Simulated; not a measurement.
Run report: TiRu, single-point calculation

System: TiRu (Pm-3m, 2 atoms in the cell).
Method: DFT PBEsol, scalar-relativistic, plane waves, PAW, no spin polarisation.

The structure derives from an entry of the Crystallography Open Database. Figures and captions count atoms from 1; the log counts them from 0 in places.

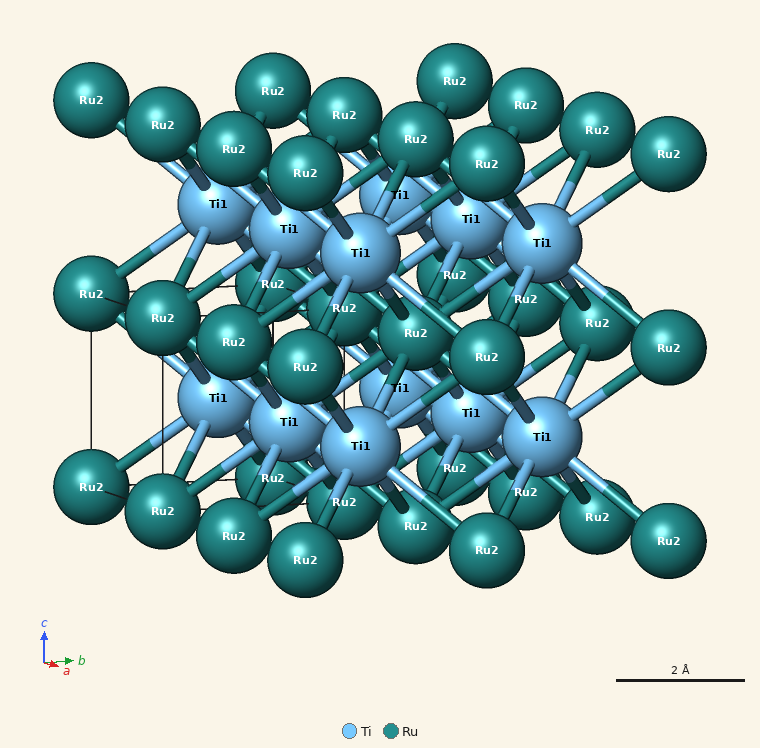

**Figure 1.** The structure (ball-and-stick view of the cell of the calculation, repeated 3 × 2 × 2, seen slightly off an axis; atoms are numbered from 1 in the order of the input). Near neighbours in the crystal (not all of them lie inside the picture): Ti has 8 Ru at 2.66 Å; Ru has 8 Ti at 2.66 Å.

## Input
```yaml
crystal:
  lattice:
    - [3.067, 0.0, 0.0]
    - [0.0, 3.067, 0.0]
    - [0.0, 0.0, 3.067]
  atoms:
    - { symbol: Ti, position: [0.5, 0.5, 0.5] }
    - { symbol: Ru, position: [0.0, 0.0, 0.0] }
basis:
  ecutwfc: 420
kpoints:
  mp_grid: { grid: [6, 6, 6] }
hamiltonian:
  xc: pbesol
scf:
  occupations: { method: gaussian, width: 0.1 }
output:
  forces: true
  stress: true
  eigenvalues: true
```

Hardware: 1 thread of Arm Neoverse V1, 112 GiB of memory available, shared host.

Launched with:
```bash
dft run input.yaml --threads 1 --pin off --max-ram 2560MiB --backend cpu --events-out ev --progress --plain --runs-dir out
```

## Output
```
Engine: dft, aarch64-unknown-linux-gnu
Pseudopotentials: kind: paw
Pseudopotential: Ti, paw, valence charge 12, recommended cutoff 420 eV (normal), Ti.paw
Pseudopotential: Ru, paw, valence charge 16, recommended cutoff 420 eV (normal), Ru.paw
Functional definition: PBEsol
  exchange = pbesol_x
  correlation = pbesol_c
Crystal: 2 atoms, lattice volume = 28.850 Å³
Basis set: ecut = 420 eV, 587 PW (Γ), exchange–correlation on 48×48×48 points (8 copies of the dense FFT grid, shifted against one another)
Bands: 18, of which v1, the nominal top of the filled ones, is band 14 counted from 1 (13 counted from 0)
Symmetry: 48 space group operations
Space group: Pm-3m (ITA 221), of the structure as read, at distance tolerance 3.1e-5 Å
k-points: 20 of 216
Non-local potential: Ti, projectors of the file, l = 0: 3, l = 1: 2, l = 2: 3, l = 3: 1
Non-local potential: Ru, projectors of the file, l = 0: 3, l = 1: 2, l = 2: 2, l = 3: 1
PAW form: soft (Blöchl's): semilocal exchange-correlation on the pseudo side does not see the compensation charge
PAW frozen core: Ti, regenerated for the run's functional, and the local potential with it (the file was generated under x = pbe(κ = 0.804, μ = 0.2195149727645171), c = pbe(β = 0.06672455060314922))
PAW frozen core: Ru, regenerated for the run's functional, and the local potential with it (the file was generated under x = pbe(κ = 0.804, μ = 0.2195149727645171), c = pbe(β = 0.06672455060314922))
PAW one-centre angular grid: Ti, 590 points (default); XC on 64 Gauss nodes
PAW one-centre angular grid: Ru, 590 points (default); XC on 64 Gauss nodes
Initial density: superposition of atomic densities (neutral atoms: chi_scale 0, normalization atom), corrected by the library's trained network
Initial wavefunctions: pseudopotential atomic-orbital guess
Functional: x = pbesol(κ = 0.804, μ = 0.12345679012345678), c = pbesol(β = 0.046)
SCF iter   1: F=—  HF=-8291.883111 eV  |F-HF|=—  |Δ(HF+E_count)|=         —  Δρ=1.34e-2  dr2=7.69e-2  ethr=1.77e-3  ⟨swp⟩=4.8  Hψ=1475  notcnv=0
preconditioner: auto → none  [insulator: Δε(μ)=0.238 eV  Ē_g=4.457 eV  σ=0.100 eV  W_gap=0.57  n_scr=6 (ndim 8)  ℏωp=23.9 eV  f_vac=0.000  D(μ)=1.18/eV (n_scr^D=6)  ε∞_Penn≈29.9]
SCF iter   2: F=—  HF=-8291.872890 eV  |F-HF|=—  |Δ(HF+E_count)|=   1.02e-2  Δρ=3.48e-3  dr2=4.47e-3  ethr=2.74e-4  ⟨swp⟩=2.0  Hψ=604  notcnv=0  defer=1
SCF iter   3: F=—  HF=-8291.872308 eV  |F-HF|=—  |Δ(HF+E_count)|=   5.82e-4  Δρ=1.39e-3  dr2=7.40e-4  ethr=1.60e-5  ⟨swp⟩=2.0  Hψ=561  notcnv=0  defer=1
SCF iter   4: F=—  HF=-8291.872240 eV  |F-HF|=—  |Δ(HF+E_count)|=   6.84e-5  Δρ=1.36e-4  dr2=1.77e-6  ethr=2.64e-6  ⟨swp⟩=1.9  Hψ=410  notcnv=0  defer=1
SCF iter   5: F=—  HF=-8291.872247 eV  |F-HF|=—  |Δ(HF+E_count)|=   7.55e-6  Δρ=2.24e-5  dr2=8.49e-8  ethr=6.31e-9  ⟨swp⟩=2.0  Hψ=617  notcnv=0  defer=1
SCF iter   6: F=-8291.872247 eV  HF=-8291.872247 eV  |F-HF|=6.08e-10  |Δ(HF+E_count)|=   2.13e-8  Δρ=4.99e-6  dr2=1.80e-9  ethr=3.03e-10  ⟨swp⟩=2.1  Hψ=1160  notcnv=0
SCF 1 converged in 6 iterations: F = -8291.872247 eV  dr2 = 1.80e-9
  greatest PAW one-centre occupation: 0.999 electrons in one spin orbital (limit 2), on the Ti atom at site 0 (counted from 0), in its partial waves of l = 0
SCF converged after 6 iterations
Free energy (F): -8291.872247 eV
Harris-Foulkes:  -8291.872247 eV  (|F-HF|=6.08e-10)
Internal energy: -8291.866578 eV  (E = F + TS)
E sigma→0 (E₀):  -8291.869413 eV
Entropy (-TS):   -0.005669 eV (-2.834 meV/atom)
Fermi energy:    19.324998 eV
--- Per-component energies (eV) ---
  E_band       = -212.274691
  E_kinetic    = 788.424742
  E_local      = -2075.158099  (includes V_loc(G=0)·N_el)
  E_nonlocal   = 352.491644
  E_hartree    = 738.083733
  E_xc         = -287.478212
  E_vxc        = -361.911874  (∫ρ·V_xc dr)
  E_paw        = -4421.484576  (= ΣΔE_a)
  E_vpaw       = -392.289025  (= ΣTr[D̂ρ^β])
  E_aug_tail   = -0.000066  (compensation charges beyond the density's cutoff)
  E_ewald      = -3387.138424
  E_core_change = 0.392680  (= ΣΔE_core)
  E_smearing   = -0.005669  (= −TS)
  E_closure    = 0.000000  (closes the sum)
  Σ components = -8291.872247   (vs F -8291.872247, Δ=0.00e0)
--- Forces (eV/Å), atoms counted from 1 ---
  atom   1  Ti     0.00000000     0.00000000     0.00000000
  atom   2  Ru    -0.00000000    -0.00000000    -0.00000000
  max |Σ_I F_I| component: 7.89e-30 eV/Å
--- Stress (GPa, compression-positive) ---
       -4.610567      -0.000000       0.000000
       -0.000000      -4.610567       0.000000
       -0.000000       0.000000      -4.610567
  P = ⅓ Tr σ = -4.6106 GPa (-46.106 kbar)
--- Band table (eV; the first three rows and the last of 20) ---
  k-point 0: bands = ["-53.4915", "-37.6857", "-23.4592", "-23.4592", "-23.4592", "-13.9232", "-13.9232", "-13.9232", "11.9164", "14.1806", "14.1806", "17.6527", "17.6527", "17.6527", "20.6836", "20.6836", "22.4388", "22.4388"]
  k-point 1: bands = ["-53.4885", "-37.6815", "-23.4934", "-23.4540", "-23.4540", "-13.9880", "-13.9239", "-13.9239", "12.4782", "14.4500", "14.5861", "17.5690", "17.5690", "17.8350", "20.1813", "20.8590", "21.5847", "21.5847"]
  k-point 2: bands = ["-53.4827", "-37.6732", "-23.5613", "-23.4438", "-23.4438", "-14.1158", "-13.9256", "-13.9256", "13.8569", "15.1606", "15.4821", "17.4382", "17.4382", "18.2860", "19.0264", "20.3523", "20.3523", "21.1361"]
  k-point 19: bands = ["-53.4579", "-37.6205", "-23.5748", "-23.5748", "-23.5748", "-14.1319", "-14.1319", "-14.1319", "15.6883", "15.6883", "15.6883", "17.7309", "17.7309", "17.7309", "19.6810", "19.6810", "22.1148", "22.1148"]
```

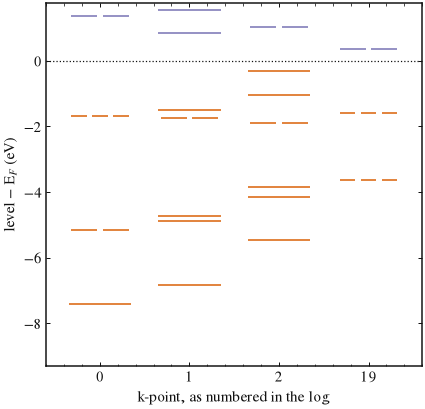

**Figure 2.** Kohn–Sham levels near the Fermi level (dotted) at the few k-points that the log prints; levels within 0.02 eV of each other stand side by side. The system is metallic on the full mesh.

## Summary

- outcome: converged
- space group (tolerance 0.01 Å): Pm-3m (221)
- electrons treated: 28
- free energy: −8291.8722 eV
- Fermi energy: 19.325 eV
- gap on the k-point mesh: none (metallic)
- pressure: −4.61 GPa
- largest force (length of the vector): under 0.001 eV/Å
- wall time: 1.5 s
- peak memory: 0.28 GiB
